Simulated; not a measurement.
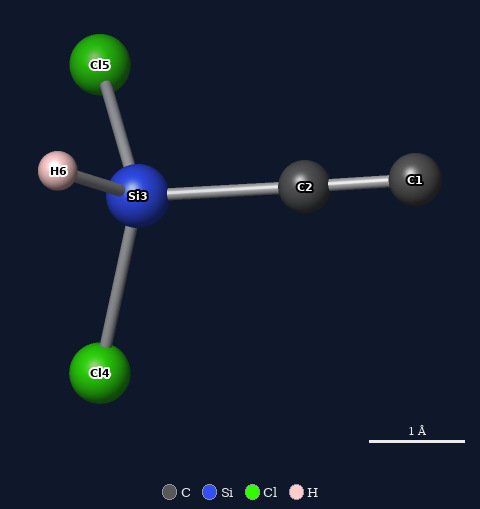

Figure 1. The starting structure (ball-and-stick view, seen at a tilt; atoms are numbered from 1 in the order of the input). Bond lengths as drawn: Cl–Si 2.03 Å, C–C 1.21 Å, C–Si 1.81 Å and H–Si 1.47 Å.

# C2HCl2Si: molecular dynamics (part 1 of 2)

C2HCl2Si, multiplicity 2, computed with UKS r2SCAN-rvv10/6-31G*.

The geometry comes from this level: PBE0-D4/def2-TZVP. Figures and captions count atoms from 1; the log counts them from 0 in places.

## The input
```yaml
crystal:
  periodic: [false, false, false]
  atoms:
    - {symbol: C, position_ang: [1.596490, -1.791572, 0.821011]}
    - {symbol: C, position_ang: [0.833056, -0.930678, 0.442543]}
    - {symbol: Si, position_ang: [-0.309991, 0.379721, -0.068620]}
    - {symbol: Cl, position_ang: [-1.995563, -0.472227, -0.821264]}
    - {symbol: Cl, position_ang: [0.587493, 1.517658, -1.494476]}
    - {symbol: H, position_ang: [-0.669484, 1.233098, 1.074606]}
basis:
  gaussian: {orbitals: "6-31G*"}
magnetization: {spin_polarized: true, initial_magnetization: 1}
hamiltonian: {xc: {name: r2SCAN}, dispersion: rvv10}
md: {timestep: 0.5 fs, n_steps: 30, ensemble: nvt_langevin, temperature: 1000, initial_velocities: maxwell_boltzmann, friction: 0.01, seed: 264}
```

Run as:
```bash
dft run in.yaml --threads 4 --pin off --events-out ev --progress --plain --max-ram 10444MiB
```

## Output
```
Functional definition: r2SCAN+rVV10
  name "r2SCAN+rVV10"
  cite "Furness, Kaplan, Ning, Perdew & Sun, J. Phys. Chem. Lett. 11, 8208 (2020) doi:10.1021/acs.jpclett.0c02405"
  cite "Furness, Kaplan, Ning, Perdew & Sun, J. Phys. Chem. Lett. 11, 9248 (2020) doi:10.1021/acs.jpclett.0c03077"
  cite "Vydrov & Van Voorhis, J. Chem. Phys. 133, 244103 (2010) doi:10.1063/1.3521275"
  cite "Sabatini, Gorni & de Gironcoli, Phys. Rev. B 87, 041108(R) (2013) doi:10.1103/PhysRevB.87.041108"
  cite "Ning et al., Phys. Rev. B 106, 075422 (2022) doi:10.1103/PhysRevB.106.075422"
  parent "r2scan"
  parameter k0 = 0.174
  parameter k1 = 0.065
  parameter a1 = 4.9479
  exchange = r2scan_x(k0 = k0, k1 = k1, a1 = a1)
  correlation = r2scan_c + rvv10(11.95, 0.0093)
1018 factors; their error is unknown
mean field evaluation 1: about -34990.9595 eV, gradient 3.6e1 eV
mean field evaluation 2: about -34830.1902 eV, gradient 1.2e2 eV
mean field evaluation 4: about -35002.1180 eV, gradient 1.5e1 eV
mean field evaluation 8: about -35003.5183 eV, gradient 4.4e-1 eV
mean field evaluation 16: about -35003.4626 eV, gradient 4.6e-3 eV
mean field evaluation 32: about -35002.5842 eV, gradient 8.9e0 eV
mean field -35003.46263850 eV, -1286.3535257657 hartree, gradient 3.3e-5 eV, S^2 0.802424; 2 other end points of the search recorded, 0 dependent functions left out
the calculation of the forces begins
reference -35003.46264785 eV, -1286.3535261094 hartree; 31, 30 occupied and 58, 59 virtual orbitals, 1018 factors
md step     0: t =     0.00 fs  T =   833.3 K  F+E_penalty+E_count = -35003.46263850 eV  E_kin = 0.646300 eV  (67 SCF iters)
these checks for a lower state are left out or cut short: starts, cluster_reference, orbital_swaps, neighbouring_geometries, increment
1018 factors; their error is unknown
mean field -35003.44873040 eV, -1286.3530146524 hartree, gradient 2.5e-5 eV, S^2 0.800481; 0 other end points of the search recorded, 0 dependent functions left out
the calculation of the forces begins
reference -35003.44873974 eV, -1286.3530149956 hartree; 31, 30 occupied and 58, 59 virtual orbitals, 1018 factors
md step     1: t =     0.50 fs  T =   800.9 K  F+E_penalty+E_count = -35003.44873040 eV  E_kin = 0.621125 eV  (46 SCF iters)
[... from here on the SCF iterations and repeated set-up lines of each step are left out, up to the last step ...]
md step     2: t =     1.00 fs  T =   758.1 K  F+E_penalty+E_count = -35003.42099197 eV  E_kin = 0.587941 eV  (46 SCF iters)
md step     3: t =     1.50 fs  T =   645.1 K  F+E_penalty+E_count = -35003.38552430 eV  E_kin = 0.500338 eV  (46 SCF iters)
md step     4: t =     2.00 fs  T =   686.3 K  F+E_penalty+E_count = -35003.34787066 eV  E_kin = 0.532259 eV  (47 SCF iters)
md step     5: t =     2.50 fs  T =   639.5 K  F+E_penalty+E_count = -35003.31180096 eV  E_kin = 0.495998 eV  (47 SCF iters)
md step     6: t =     3.00 fs  T =   543.6 K  F+E_penalty+E_count = -35003.28247034 eV  E_kin = 0.421581 eV  (47 SCF iters)
md step     7: t =     3.50 fs  T =   541.3 K  F+E_penalty+E_count = -35003.26160545 eV  E_kin = 0.419844 eV  (47 SCF iters)
md step     8: t =     4.00 fs  T =   546.9 K  F+E_penalty+E_count = -35003.24852696 eV  E_kin = 0.424120 eV  (48 SCF iters)
md step     9: t =     4.50 fs  T =   438.3 K  F+E_penalty+E_count = -35003.24095218 eV  E_kin = 0.339896 eV  (49 SCF iters)
md step    10: t =     5.00 fs  T =   410.5 K  F+E_penalty+E_count = -35003.23733946 eV  E_kin = 0.318373 eV  (48 SCF iters)
md step    11: t =     5.50 fs  T =   426.7 K  F+E_penalty+E_count = -35003.23987262 eV  E_kin = 0.330908 eV  (49 SCF iters)
md step    12: t =     6.00 fs  T =   430.8 K  F+E_penalty+E_count = -35003.24670513 eV  E_kin = 0.334074 eV  (51 SCF iters)
md step    13: t =     6.50 fs  T =   446.0 K  F+E_penalty+E_count = -35003.25185988 eV  E_kin = 0.345884 eV  (51 SCF iters)
md step    14: t =     7.00 fs  T =   464.3 K  F+E_penalty+E_count = -35003.25376627 eV  E_kin = 0.360063 eV  (51 SCF iters)
md step    15: t =     7.50 fs  T =   453.7 K  F+E_penalty+E_count = -35003.24998987 eV  E_kin = 0.351834 eV  (50 SCF iters)
md step    16: t =     8.00 fs  T =   395.5 K  F+E_penalty+E_count = -35003.23950668 eV  E_kin = 0.306767 eV  (53 SCF iters)
md step    17: t =     8.50 fs  T =   397.7 K  F+E_penalty+E_count = -35003.22225128 eV  E_kin = 0.308438 eV  (53 SCF iters)
md step    18: t =     9.00 fs  T =   382.2 K  F+E_penalty+E_count = -35003.19857361 eV  E_kin = 0.296453 eV  (53 SCF iters)
md step    19: t =     9.50 fs  T =   329.5 K  F+E_penalty+E_count = -35003.17301411 eV  E_kin = 0.255538 eV  (53 SCF iters)
md step    20: t =    10.00 fs  T =   323.5 K  F+E_penalty+E_count = -35003.15042398 eV  E_kin = 0.250910 eV  (53 SCF iters)
md step    21: t =    10.50 fs  T =   295.6 K  F+E_penalty+E_count = -35003.13421762 eV  E_kin = 0.229247 eV  (54 SCF iters)
md step    22: t =    11.00 fs  T =   308.5 K  F+E_penalty+E_count = -35003.12983133 eV  E_kin = 0.239243 eV  (54 SCF iters)
md step    23: t =    11.50 fs  T =   311.0 K  F+E_penalty+E_count = -35003.13752115 eV  E_kin = 0.241169 eV  (54 SCF iters)
md step    24: t =    12.00 fs  T =   356.1 K  F+E_penalty+E_count = -35003.15501050 eV  E_kin = 0.276169 eV  (53 SCF iters)
md step    25: t =    12.50 fs  T =   452.8 K  F+E_penalty+E_count = -35003.18202913 eV  E_kin = 0.351183 eV  (53 SCF iters)
md step    26: t =    13.00 fs  T =   440.2 K  F+E_penalty+E_count = -35003.20978607 eV  E_kin = 0.341395 eV  (107 SCF iters)
md step    27: t =    13.50 fs  T =   471.6 K  F+E_penalty+E_count = -35003.23292098 eV  E_kin = 0.365789 eV  (52 SCF iters)
md step    28: t =    14.00 fs  T =   465.5 K  F+E_penalty+E_count = -35003.24973982 eV  E_kin = 0.361002 eV  (51 SCF iters)
md step    29: t =    14.50 fs  T =   470.0 K  F+E_penalty+E_count = -35003.25828324 eV  E_kin = 0.364529 eV  (50 SCF iters)
these checks for a lower state are left out or cut short: starts, cluster_reference, orbital_swaps, neighbouring_geometries, increment
1018 factors; their error is unknown
mean field evaluation 288: about -35003.2589 eV, gradient 1.2e-1 eV
mean field -35003.25896211 eV, -1286.3460407965 hartree, gradient 2.7e-5 eV, S^2 0.797989; 0 other end points of the search recorded, 0 dependent functions left out
the calculation of the forces begins
reference -35003.25897154 eV, -1286.3460411432 hartree; 31, 30 occupied and 58, 59 virtual orbitals, 1018 factors
1018 factors; their error is unknown
mean field evaluation 320: about -35003.2590 eV, gradient 5.2e-5 eV
mean field -35003.25896211 eV, -1286.3460407965 hartree, gradient 2.8e-5 eV, S^2 0.797989; 5 other end points of the search recorded, 0 dependent functions left out
the calculation of the forces begins
reference -35003.25897154 eV, -1286.3460411432 hartree; 31, 30 occupied and 58, 59 virtual orbitals, 1018 factors
md step    30: t =    15.00 fs  T =   549.5 K  F+E_penalty+E_count = -35003.25896211 eV  E_kin = 0.426190 eV  (91 SCF iters)
```

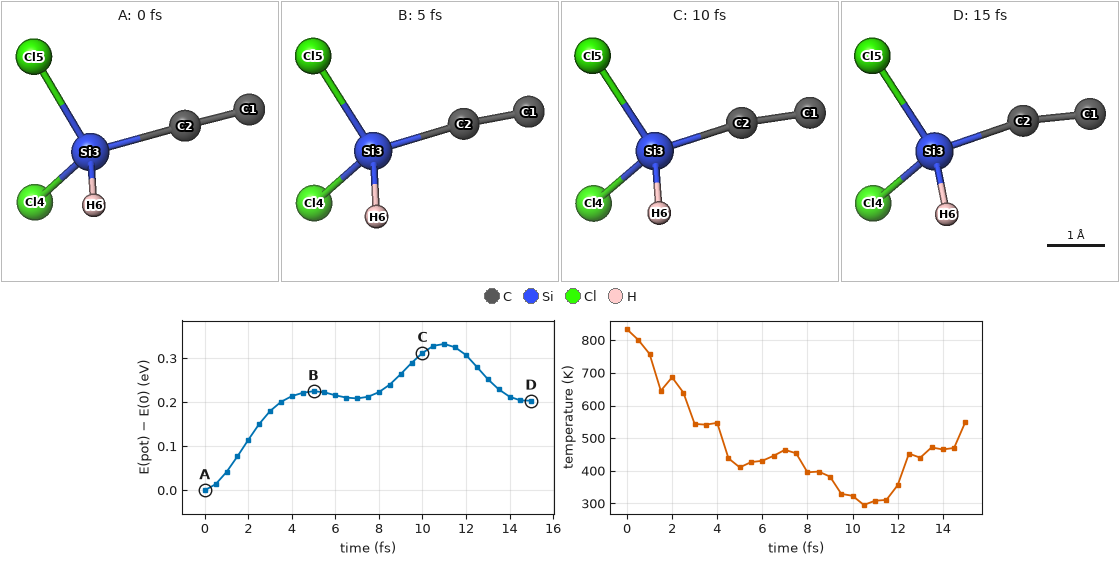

Figure 2. Frames of the molecular dynamics (ball-and-stick, seen at a tilt) above the curves, on which the letters mark them. The trajectory kept here has 31 frames over 15 fs. The temperature starts at 833 K, ranges from 296 to 833 K and averages 400 K over the second half. The potential energy ends 0.204 eV above its first value. After an unweighted best fit of the last frame on the first, the root-mean-square displacement is 0.12 Å.

```
Total energy: -35003.25897154 eV, -1286.3460411432 hartree
Atom 0 at     1.583780    -1.724351     0.867589 Å, force     1.184479    -1.369034     0.769156 eV/Å
Atom 1 at     0.885350    -0.903505     0.321011 Å, force    -0.421417     0.588530    -0.452093 eV/Å
Atom 2 at    -0.250147     0.399782    -0.037153 Å, force    -1.810264    -0.026896    -1.096203 eV/Å
Atom 3 at    -2.035097    -0.479415    -0.842266 Å, force     1.050003     0.544132     0.486325 eV/Å
Atom 4 at     0.558480     1.558901    -1.560468 Å, force    -0.247246    -0.074686     0.691289 eV/Å
Atom 5 at    -0.690930     1.027610     1.238484 Å, force     0.244444     0.337954    -0.398474 eV/Å
Dipole moment:     0.257819     0.012235     0.366973 e Å
```

## Trajectory as extended XYZ (Å, eV, eV/Å), 31 frames, from step=0 to step=30
```
6
Properties=species:S:1:pos:R:3:forces:R:3 step=0 time_fs=0.0 energy=-35003.46264 temperature=833.3
C     1.5965   -1.7916    0.8210    0.8811  -0.9956   0.4330
C     0.8331   -0.9307    0.4425   -0.8942   1.0132  -0.4303
Si   -0.3100    0.3797   -0.0686    0.1906  -0.1493   0.2887
Cl   -1.9956   -0.4722   -0.8213   -0.2808  -0.1218  -0.1112
Cl    0.5875    1.5177   -1.4945    0.1350   0.1992  -0.2199
H    -0.6695    1.2331    1.0746   -0.0317   0.0544   0.0397
6
Properties=species:S:1:pos:R:3:forces:R:3 step=1 time_fs=0.5 energy=-35003.44873 temperature=800.9
C     1.5924   -1.7863    0.8250    1.3251  -1.5009   0.6650
C     0.8372   -0.9310    0.4391   -1.3111   1.4940  -0.6389
Si   -0.3054    0.3780   -0.0671   -0.0853   0.0910   0.5341
Cl   -1.9983   -0.4731   -0.8219   -0.1754  -0.0864  -0.0774
Cl    0.5871    1.5180   -1.4962    0.1217   0.1876  -0.1769
H    -0.6888    1.2358    1.0958    0.1250  -0.1852  -0.3058
6
Properties=species:S:1:pos:R:3:forces:R:3 step=2 time_fs=1.0 energy=-35003.42099 temperature=758.1
C     1.5887   -1.7814    0.8285    1.6820  -1.9107   0.8623
C     0.8406   -0.9305    0.4356   -1.6238   1.8599  -0.8062
Si   -0.3009    0.3761   -0.0656   -0.3667   0.3371   0.7497
Cl   -2.0008   -0.4741   -0.8226   -0.0776  -0.0542  -0.0468
Cl    0.5867    1.5187   -1.4981    0.1050   0.1713  -0.1291
H    -0.7086    1.2385    1.1179    0.2810  -0.4034  -0.6299
6
Properties=species:S:1:pos:R:3:forces:R:3 step=3 time_fs=1.5 energy=-35003.38552 temperature=645.1
C     1.5854   -1.7770    0.8311    1.9497  -2.2220   1.0192
C     0.8432   -0.9293    0.4319   -1.8326   2.1096  -0.9269
Si   -0.2966    0.3743   -0.0639   -0.6369   0.5598   0.8933
Cl   -2.0032   -0.4749   -0.8233    0.0157  -0.0231  -0.0167
Cl    0.5863    1.5198   -1.5001    0.0853   0.1500  -0.0774
H    -0.7270    1.2406    1.1378    0.4188  -0.5743  -0.8914
6
Properties=species:S:1:pos:R:3:forces:R:3 step=4 time_fs=2.0 energy=-35003.34787 temperature=686.3
C     1.5821   -1.7732    0.8334    2.1447  -2.4537   1.1418
C     0.8454   -0.9276    0.4280   -1.9568   2.2662  -1.0101
Si   -0.2922    0.3728   -0.0621   -0.8980   0.7466   0.9676
Cl   -2.0059   -0.4758   -0.8240    0.1112   0.0107   0.0152
Cl    0.5859    1.5215   -1.5023    0.0638   0.1259  -0.0238
H    -0.7435    1.2405    1.1554    0.5350  -0.6957  -1.0907
6
Properties=species:S:1:pos:R:3:forces:R:3 step=5 time_fs=2.5 energy=-35003.31180 temperature=639.5
C     1.5790   -1.7697    0.8357    2.2535  -2.5881   1.2202
C     0.8468   -0.9254    0.4241   -1.9777   2.3066  -1.0455
Si   -0.2877    0.3715   -0.0601   -1.1567   0.9100   0.9907
Cl   -2.0087   -0.4769   -0.8246    0.2078   0.0470   0.0478
Cl    0.5855    1.5233   -1.5047    0.0401   0.1003   0.0328
H    -0.7580    1.2371    1.1719    0.6330  -0.7759  -1.2461
6
Properties=species:S:1:pos:R:3:forces:R:3 step=6 time_fs=3.0 energy=-35003.28247 temperature=543.6
C     1.5762   -1.7667    0.8381    2.2476  -2.5902   1.2357
C     0.8475   -0.9227    0.4199   -1.8696   2.1980  -1.0136
Si   -0.2835    0.3704   -0.0579   -1.3983   1.0598   0.9710
Cl   -2.0113   -0.4778   -0.8251    0.2946   0.0813   0.0783
Cl    0.5852    1.5249   -1.5072    0.0155   0.0746   0.0894
H    -0.7697    1.2319    1.1863    0.7102  -0.8236  -1.3609
6
Properties=species:S:1:pos:R:3:forces:R:3 step=7 time_fs=3.5 energy=-35003.26160 temperature=541.3
C     1.5740   -1.7646    0.8410    2.1250  -2.4565   1.1832
C     0.8477   -0.9195    0.4158   -1.6344   1.9410  -0.9125
Si   -0.2796    0.3694   -0.0557   -1.6238   1.2016   0.9166
Cl   -2.0137   -0.4787   -0.8256    0.3739   0.1127   0.1060
Cl    0.5850    1.5269   -1.5097   -0.0107   0.0460   0.1477
H    -0.7793    1.2249    1.1983    0.7701  -0.8448  -1.4409
6
Properties=species:S:1:pos:R:3:forces:R:3 step=8 time_fs=4.0 energy=-35003.24853 temperature=546.9
C     1.5722   -1.7632    0.8440    1.9282  -2.2348   1.0835
C     0.8475   -0.9163    0.4120   -1.3111   1.5816  -0.7619
Si   -0.2755    0.3683   -0.0532   -1.8446   1.3312   0.8164
Cl   -2.0158   -0.4795   -0.8265    0.4509   0.1432   0.1329
Cl    0.5851    1.5290   -1.5123   -0.0386   0.0138   0.2107
H    -0.7876    1.2147    1.2072    0.8151  -0.8350  -1.4816
6
Properties=species:S:1:pos:R:3:forces:R:3 step=9 time_fs=4.5 energy=-35003.24095 temperature=438.3
C     1.5711   -1.7624    0.8467    1.6594  -1.9259   0.9354
C     0.8468   -0.9129    0.4080   -0.9070   1.1259  -0.5611
Si   -0.2716    0.3673   -0.0507   -2.0589   1.4526   0.6939
Cl   -2.0176   -0.4804   -0.8274    0.5192   0.1693   0.1554
Cl    0.5851    1.5312   -1.5146   -0.0636  -0.0157   0.2698
H    -0.7957    1.2030    1.2131    0.8510  -0.8064  -1.4935
```

Time and hardware: the run behind this (6 atoms in its input) needed 2.1 min of wall time on 4 threads of Arm Neoverse V2. The host was shared, so the time is rough. The program was a development build.
